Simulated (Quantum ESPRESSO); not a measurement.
# Angle-resolved view of monolayer H-MoS2, part 2 of 6

Aim: the bands that angle-resolved photoemission would see on monolayer H-MoS2, and the vacuum level.

What experiments report for this system:
- Band energy, valence band maximum at K above that at Gamma: 0.16 eV (scanning tunnelling spectroscopy; monolayer grown on HOPG; 77 K; Difference of STS thresholds assigned to K and Gamma; monolayer on graphite). “Determination of band alignment in the single-layer MoS2/WSe2 heterojunction”, 2015, pmc:4518320.
- Spin–orbit splitting, valence band splitting at K: 144 meV (ARPES, EDC fit, hv=31 eV; MBE-grown epitaxial monolayer islands on graphene/Ir(111); 20 K; From a fit to the energy distribution curve at K; supported on graphene/Ir(111)). “Narrow photoluminescence peak of epitaxial MoS2 on graphene/Ir(111)”, 2018, arxiv:1809.01886.
- Band energy, valence band maximum at Gamma relative to Fermi level, monolayer: -1.68 eV (ARPES; CVD monolayer flake transferred onto epitaxial graphene on SiC; 300 K; Referenced to the Fermi level, so depends on doping and band alignment with the graphene/SiC substrate). “Large area molybdenum disulphide- epitaxial graphene vertical Van der Waals heterostructures”, 2016, pmc:4894673.

Quantum ESPRESSO 7.5; DFT, PBEsol, plane waves, ultrasoft GBRV pseudopotentials, scalar-relativistic (the session's first sound run).

So far: Starting point; Projected DOS and spectra.

## 3. Relaxation

System of this step: MoS2. The cell holds 3 atoms: 2 S and 1 Mo. Cell: a = 3.169 Å, b = 3.169 Å, c = 18.130 Å, α = 90.0°, β = 90.0°, γ = 120.0°. It derives from MoS2. How the cell was made: sheets cut from a layered crystal; 1 sheet. Regions: L1, 1 atom (1 S); L2, 1 atom (1 Mo); L3, 1 atom (1 S). Vacuum lies along c.

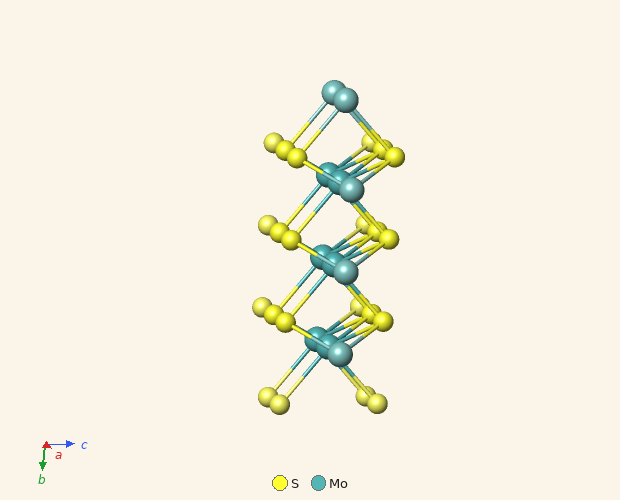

The cell of this step (sulfur yellow, molybdenum teal). 2×3×1 cells are drawn. Some periodic images of atoms are drawn too.

The cut or typed positions aren't at rest, and spectra shift with geometry, so the relaxation comes first. A dispersion term is on.

Contents of relax.in:

```
&control
  calculation = 'relax'
  prefix = 'pes'
  outdir = './tmp'
  pseudo_dir = './pp'
  tprnfor = .true.
  nstep = 45
  forc_conv_thr = 0.00117
/
&system
  ibrav = 0
  nat = 3
  ntyp = 2
  ecutwfc = 40.0
  ecutrho = 200.0
  occupations = 'smearing'
  nbnd = 21
  smearing = 'fd'
  degauss = 0.00147
  vdw_corr = 'dft-d3'
  dftd3_version = 4
/
&electrons
  conv_thr = 1.8e-08
  mixing_beta = 0.3
  electron_maxstep = 120
  mixing_mode = 'local-TF'
/
&ions
/
ATOMIC_SPECIES
S 32.0600 s_pbesol_v1.4.uspp.F.UPF
Mo 95.9500 mo_pbesol_v1.uspp.F.UPF
CELL_PARAMETERS angstrom
 3.169000000 0.000000000 0.000000000
 -1.584500000 2.744434505 0.000000000
 0.000000000 0.000000000 18.130296000
ATOMIC_POSITIONS crystal
S 0.666666667 0.333333333 0.586327769
Mo 0.333333333 0.666666667 0.500000000
S 0.666666667 0.333333333 0.413672231
K_POINTS automatic
12 12 1 0 0 0
```

Launch:

```bash
> OMP_NUM_THREADS=1 mpirun -n 4 pw.x -nk 4 -in relax.in > relax.out
```

The log of the run:

```text
[banner, memory and clock lines left out]
Program PWSCF v.7.5 starts

          URL

     Message from routine setup:
     using ibrav=0 with symmetry is DISCOURAGED, use correct ibrav instead

     G-vector sticks info

     bravais-lattice index     =            0
     lattice parameter (alat)  =       5.9885  a.u.
     unit-cell volume          =    1064.0857 (a.u.)^3
     number of atoms/cell      =            3
     number of atomic types    =            2
     number of electrons       =        26.00
     number of Kohn-Sham states=           21
     kinetic-energy cutoff     =      40.0000  Ry
     charge density cutoff     =     200.0000  Ry
     scf convergence threshold =      1.8E-08
     mixing beta               =       0.3000
     number of iterations used =            8  local-TF  mixing
     energy convergence thresh.=      1.0E-04
     force convergence thresh. =      1.2E-03
     Exchange-correlation= SLA  PW   PSX  PSC
                           (   1   4  10   8   0   0   0)
     nstep                     =           45

     celldm(1)=   5.988542  celldm(2)=   0.000000  celldm(3)=   0.000000
     celldm(4)=   0.000000  celldm(5)=   0.000000  celldm(6)=   0.000000

     crystal axes: (cart. coord. in units of alat)
               a(1) = (   1.000000   0.000000   0.000000 )
               a(2) = (  -0.500000   0.866025   0.000000 )
               a(3) = (   0.000000   0.000000   5.721141 )

     reciprocal axes: (cart. coord. in units 2 pi/alat)
               b(1) = (  1.000000  0.577350 -0.000000 )
               b(2) = (  0.000000  1.154701  0.000000 )
               b(3) = (  0.000000 -0.000000  0.174790 )

     PseudoPot. # 1 for S  read from file:
     ./pp/s_pbesol_v1.4.uspp.F.UPF
     Pseudo is Ultrasoft + core correction, Zval =  6.0
     Generated by new atomic code, or converted to UPF format
     Using radial grid of  907 points,  6 beta functions with:
                l(1) =   0
                l(2) =   0
                l(3) =   1
                l(4) =   1
                l(5) =   2
                l(6) =   2
     Q(r) pseudized with  8 coefficients,  rinner =    1.300   1.300   1.300
                                                       1.300   1.300

     PseudoPot. # 2 for Mo read from file:
     ./pp/mo_pbesol_v1.uspp.F.UPF
     Pseudo is Ultrasoft + core correction, Zval = 14.0
     Generated by new atomic code, or converted to UPF format
     Using radial grid of  889 points,  6 beta functions with:
                l(1) =   0
                l(2) =   0
                l(3) =   1
                l(4) =   1
                l(5) =   2
                l(6) =   2
     Q(r) pseudized with  6 coefficients,  rinner =    1.000   1.000   1.000
                                                       1.000   1.000

     atomic species   valence    mass     pseudopotential
     S                 6.00    32.06000     S ( 1.00)
     Mo               14.00    95.95000     Mo( 1.00)

     12 Sym. Ops. (no inversion) found

   Cartesian axes

     site n.     atom                  positions (alat units)
         1        S      tau(   1) = (   0.5000000   0.2886751   3.3544639  )
         2        Mo     tau(   2) = (  -0.0000000   0.5773503   2.8605705  )
         3        S      tau(   3) = (   0.5000000   0.2886751   2.3666772  )

     DFT-D3 Dispersion Correction (3-body terms):
       Reference C6 values for interpolation:

         atom   Coordination number   C6
         S          0.000           268.01
         S          0.995           261.99
         S          1.990           251.62
         Mo         0.000          1691.79
         Mo         1.942          1004.01
         Mo        11.056           674.22

       Values used:

         atom   Coordination number  R0_AB[au]  C6      C8
         S          3.708            3.128    251.62  12327.25
         Mo        10.054            3.547    674.22  77634.20
         S          3.708            3.128    251.62  12327.25

         Molecular C6 ( Ry / a.u.^6 ) =      3323.66

     number of k points=    19  Fermi-Dirac smearing, width (Ry)=  0.0015
                       cart. coord. in units 2pi/alat
        k(    1) = (   0.0000000   0.0000000   0.0000000), wk =   0.0138889
        k(    2) = (   0.0000000   0.0962250   0.0000000), wk =   0.0833333
        k(    3) = (   0.0000000   0.1924501   0.0000000), wk =   0.0833333
        k(    4) = (   0.0000000   0.2886751   0.0000000), wk =   0.0833333
        k(    5) = (   0.0000000   0.3849002   0.0000000), wk =   0.0833333
        k(    6) = (   0.0000000   0.4811252   0.0000000), wk =   0.0833333
        k(    7) = (   0.0000000  -0.5773503   0.0000000), wk =   0.0416667
        k(    8) = (   0.0833333   0.1443376   0.0000000), wk =   0.0833333
        k(    9) = (   0.0833333   0.2405626   0.0000000), wk =   0.1666667
        k(   10) = (   0.0833333   0.3367877   0.0000000), wk =   0.1666667
        k(   11) = (   0.0833333   0.4330127   0.0000000), wk =   0.1666667
        k(   12) = (   0.0833333   0.5292377   0.0000000), wk =   0.1666667
        k(   13) = (   0.1666667   0.2886751   0.0000000), wk =   0.0833333
        k(   14) = (   0.1666667   0.3849002   0.0000000), wk =   0.1666667
        k(   15) = (   0.1666667   0.4811252   0.0000000), wk =   0.1666667
        k(   16) = (   0.1666667   0.5773503   0.0000000), wk =   0.0833333
        k(   17) = (   0.2500000   0.4330127   0.0000000), wk =   0.0833333
        k(   18) = (   0.2500000   0.5292377   0.0000000), wk =   0.1666667
        k(   19) = (   0.3333333   0.5773503   0.0000000), wk =   0.0277778

     Dense  grid:    50933 G-vectors     FFT dimensions: (  27,  27, 160)

     Smooth grid:    36161 G-vectors     FFT dimensions: (  25,  25, 144)

     Initial potential from superposition of free atoms

     starting charge      25.9990, renormalised to      26.0000

     negative rho (up, down):  2.439E-03 0.000E+00
     Starting wfcs are   21 randomized atomic wfcs

     per-process dynamical memory:    49.4 Mb

     Self-consistent Calculation

     iteration #  1     ecut=    40.00 Ry     beta= 0.30
     Davidson diagonalization with overlap
     ethr =  1.00E-02,  avg # of iterations =  7.0

     Threshold (ethr) on eigenvalues was too large:
     Diagonalizing with lowered threshold

     Davidson diagonalization with overlap
     ethr =  4.00E-04,  avg # of iterations =  3.9

     negative rho (up, down):  1.414E-03 0.000E+00

     total energy              =    -187.64788461 Ry
     estimated scf accuracy    <       0.11987656 Ry

     iteration #  2     ecut=    40.00 Ry     beta= 0.30
[...]
one-electron contribution =    -975.51872862 Ry
     hartree contribution      =     488.59884630 Ry
     xc contribution           =     -35.99259093 Ry
     ewald contribution        =     335.33943355 Ry
     DFT-D3 Dispersion         =      -0.05248222 Ry

     convergence has been achieved in   9 iterations

[...]
Forces acting on atoms (cartesian axes, Ry/au):

     atom    1 type  1   force =     0.00000000   -0.00000000   -0.00270091
     atom    2 type  2   force =    -0.00000000   -0.00000000    0.00000000
     atom    3 type  1   force =     0.00000000    0.00000000    0.00270091

     Total force =     0.003820     Total SCF correction =     0.000017
     Energy error            =      2.0E-04 Ry
     Gradient error          =      2.7E-03 Ry/Bohr

     number of scf cycles    =   3
     number of bfgs steps    =   2

     energy             old  =    -187.6253189273 Ry
     energy             new  =    -187.6255219170 Ry

     CASE: energy            _new < energy            _old

     new trust radius        =       0.0068298260 bohr
     new conv_thr            =       0.0000000004 Ry

ATOMIC_POSITIONS (crystal)
S                0.6666666670        0.3333333330        0.5851922297
Mo               0.3333333330        0.6666666670        0.5000000000
S                0.6666666670        0.3333333330        0.4148077703

     XML data file
     NEW-OLD atomic charge density approx. for the potential

[...]
per-process dynamical memory:    52.4 Mb

     Self-consistent Calculation

     iteration #  1     ecut=    40.00 Ry     beta= 0.30
[...]
Threshold (ethr) on eigenvalues was too large:
     Diagonalizing with lowered threshold

     Davidson diagonalization with overlap
     ethr =  1.92E-08,  avg # of iterations =  4.0

[...]
total energy              =    -187.62554041 Ry
     estimated scf accuracy    <       0.00000517 Ry

     iteration #  2     ecut=    40.00 Ry     beta= 0.30
     Davidson diagonalization with overlap
     ethr =  1.99E-08,  avg # of iterations =  1.0

     negative rho (up, down):  2.613E-03 0.000E+00

     total energy              =    -187.62553991 Ry
     estimated scf accuracy    <       0.00000211 Ry

     iteration #  3     ecut=    40.00 Ry     beta= 0.30
     Davidson diagonalization with overlap
     ethr =  8.10E-09,  avg # of iterations =  1.9

     negative rho (up, down):  2.616E-03 0.000E+00

     total energy              =    -187.62554005 Ry
     estimated scf accuracy    <       0.00000019 Ry

     iteration #  4     ecut=    40.00 Ry     beta= 0.30
     Davidson diagonalization with overlap
     ethr =  7.20E-10,  avg # of iterations =  2.6

     negative rho (up, down):  2.617E-03 0.000E+00

     total energy              =    -187.62554008 Ry
     estimated scf accuracy    <       0.00000001 Ry

     iteration #  5     ecut=    40.00 Ry     beta= 0.30
     Davidson diagonalization with overlap
     ethr =  5.00E-11,  avg # of iterations =  3.3

     negative rho (up, down):  2.617E-03 0.000E+00

     total energy              =    -187.62554009 Ry
     estimated scf accuracy    <          2.7E-09 Ry

     iteration #  6     ecut=    40.00 Ry     beta= 0.30
     Davidson diagonalization with overlap
     ethr =  1.03E-11,  avg # of iterations =  2.0

     negative rho (up, down):  2.617E-03 0.000E+00

     total energy              =    -187.62554009 Ry
     estimated scf accuracy    <          1.5E-09 Ry

     iteration #  7     ecut=    40.00 Ry     beta= 0.30
     Davidson diagonalization with overlap
     ethr =  5.68E-12,  avg # of iterations =  1.9

     negative rho (up, down):  2.616E-03 0.000E+00

     total energy              =    -187.62554009 Ry
     estimated scf accuracy    <          8.7E-10 Ry

     iteration #  8     ecut=    40.00 Ry     beta= 0.30
     Davidson diagonalization with overlap
     ethr =  3.34E-12,  avg # of iterations =  1.9

     negative rho (up, down):  2.610E-03 0.000E+00

     End of self-consistent calculation

[...]
k = 0.0000-0.5774 0.0000 (  4552 PWs)   bands (ev):

[...]
k = 0.0833 0.5292 0.0000 (  4559 PWs)   bands (ev):

[...]
3.7863   5.9093   7.7678   7.9869   8.5487

          k = 0.1667 0.2887 0.0000 (  4540 PWs)   bands (ev):

[...]
3.8201   6.2143   6.5529   7.1944   8.5280

          k = 0.1667 0.3849 0.0000 (  4538 PWs)   bands (ev):

[...]
4.0560   7.0053   7.3443   7.6699   8.0249

          k = 0.1667 0.4811 0.0000 (  4574 PWs)   bands (ev):

[...]
4.0633   6.5433   8.0959   8.1255   8.7725

          k = 0.1667 0.5774 0.0000 (  4582 PWs)   bands (ev):

   -61.1987 -35.5617 -35.3508 -35.3374 -12.5955 -12.4487  -5.9634  -5.6642
    -4.4958  -3.6551  -2.8643  -2.3220  -0.8231   1.6839   2.6363   3.0997
     4.0086   6.0627   8.6473   8.6759   8.9422

          k = 0.2500 0.4330 0.0000 (  4560 PWs)   bands (ev):

   -61.2010 -35.5212 -35.3641 -35.3421 -12.7479 -12.4995  -5.7059  -5.5117
    -4.1115  -3.7429  -3.4564  -2.0661  -1.0326   1.7455   2.3962   2.6777
     4.2433   7.0665   7.8465   8.1389   8.5072

          k = 0.2500 0.5292 0.0000 (  4592 PWs)   bands (ev):

   -61.1973 -35.5263 -35.4036 -35.3347 -12.5236 -12.4021  -5.8635  -5.5626
    -4.3610  -3.7331  -3.5382  -2.4018  -0.7138   1.4454   2.7369   2.8998
     4.3648   6.5457   7.7129   8.7923   9.3925

          k = 0.3333 0.5774 0.0000 (  4590 PWs)   bands (ev):

   -61.1959 -35.4973 -35.4493 -35.3319 -12.4428 -12.3607  -6.0168  -5.1503
    -4.6442  -4.0639  -3.3733  -2.5900  -0.5127   1.1804   2.6408   3.1780
     4.5260   6.7330   7.1242   9.0895   9.9869

     the Fermi energy is     0.1141 ev

!    total energy              =    -187.62554009 Ry
     estimated scf accuracy    <          2.9E-10 Ry
     smearing contrib. (-TS)   =      -0.00000000 Ry
     internal energy E=F+TS    =    -187.62554009 Ry

     The total energy is F=E-TS. E is the sum of the following terms:
     one-electron contribution =    -976.46365545 Ry
     hartree contribution      =     489.06825920 Ry
     xc contribution           =     -35.99853653 Ry
     ewald contribution        =     335.82090610 Ry
     DFT-D3 Dispersion         =      -0.05251342 Ry

     convergence has been achieved in   8 iterations

     negative rho (up, down):  2.610E-03 0.000E+00

     Forces acting on atoms (cartesian axes, Ry/au):

     atom    1 type  1   force =     0.00000000    0.00000000    0.00004898
     atom    2 type  2   force =    -0.00000000   -0.00000000    0.00000000
     atom    3 type  1   force =    -0.00000000   -0.00000000   -0.00004898

     Total force =     0.000069     Total SCF correction =     0.000020
     SCF correction compared to forces is large: reduce conv_thr to get better values
     Energy error            =      1.8E-05 Ry
     Gradient error          =      4.9E-05 Ry/Bohr

     bfgs converged in   4 scf cycles and   3 bfgs steps
     (criteria: energy <  1.0E-04 Ry, force <  1.2E-03 Ry/Bohr)

     End of BFGS Geometry Optimization

     Final energy             =    -187.6255400888 Ry

     File ./tmp/pes.bfgs deleted, as requested
Begin final coordinates

ATOMIC_POSITIONS (crystal)
S                0.6666666670        0.3333333330        0.5851922297
Mo               0.3333333330        0.6666666670        0.5000000000
S                0.6666666670        0.3333333330        0.4148077703
End final coordinates

     XML data file, charge density, pseudopotentials, collected wavefunctions

                                        0.00s GPU  (     807 calls)

Note: The following floating-point exceptions are signalling: IEEE_UNDERFLOW_FLAG
Note: The following floating-point exceptions are signalling: IEEE_UNDERFLOW_FLAG
Note: The following floating-point exceptions are signalling: IEEE_UNDERFLOW_FLAG
Note: The following floating-point exceptions are signalling: IEEE_UNDERFLOW_FLAG
```

Elapsed: 23 s, on 4 MPI ranks of AMD EPYC 9R45, shared host.

Relaxation path:

| step | energy less that of the first step (eV) | largest force (eV/Å) |
| --- | --- | --- |
| 1 | 0.0000 | 0.3927 |
| 2 | -0.0051 | 0.2403 |
| 3 | -0.0079 | 0.0694 |
| 4 | -0.0081 | 0.0013 |

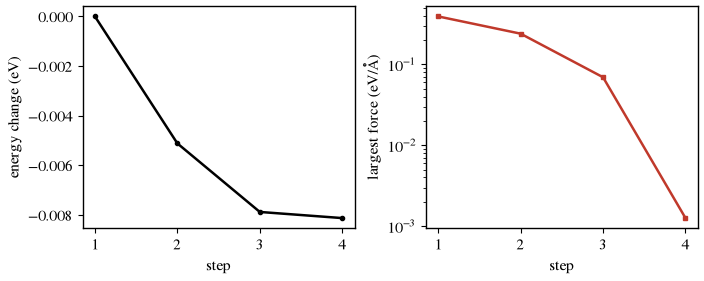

Energy and largest force along the relaxation.

The atoms that moved most (Å):

| atom | dx | dy | dz | length |
| --- | --- | --- | --- | --- |
| S1 | 0.000 | 0.000 | -0.021 | 0.021 |
| S3 | 0.000 | 0.000 | 0.021 | 0.021 |

The relaxed structure:

```cif
data_structure
_symmetry_space_group_name_H-M 'P 1'
_symmetry_Int_Tables_number 1
_cell_length_a 3.1690
_cell_length_b 3.1690
_cell_length_c 18.1303
_cell_angle_alpha 90.000
_cell_angle_beta 90.000
_cell_angle_gamma 120.000
_cell_volume 157.68
loop_
_atom_site_label
_atom_site_type_symbol
_atom_site_fract_x
_atom_site_fract_y
_atom_site_fract_z
_atom_site_occupancy
S1 S 0.66667 0.33333 0.58519 1
Mo2 Mo 0.33333 0.66667 0.50000 1
S3 S 0.66667 0.33333 0.41481 1
```

This step gave:

* free energy: -2552.7755 eV
* Fermi energy: 0.1141 eV
* gap on the k-mesh: 1.623 eV

The relaxation ends 2.7 meV an atom lower, with a largest force of 0.0013 eV/Å.

(Part 2 of 6 ends here.)

[Logs are printed without paths, hosts, clocks, repeated set-up lines and the standing remarks that a program may print on its own settings, such as how far it seeks lower states.]

[Hosts, paths, dates, database ids (printed as entryN), source tags and the programs' standing remarks are cut or masked in the printed files.]

[Maps of the electrostatic potential energy from the unnamed code leave out the sawtooth potential of an applied field or a dipole correction, so their vacuum need not be flat; work functions include it.]
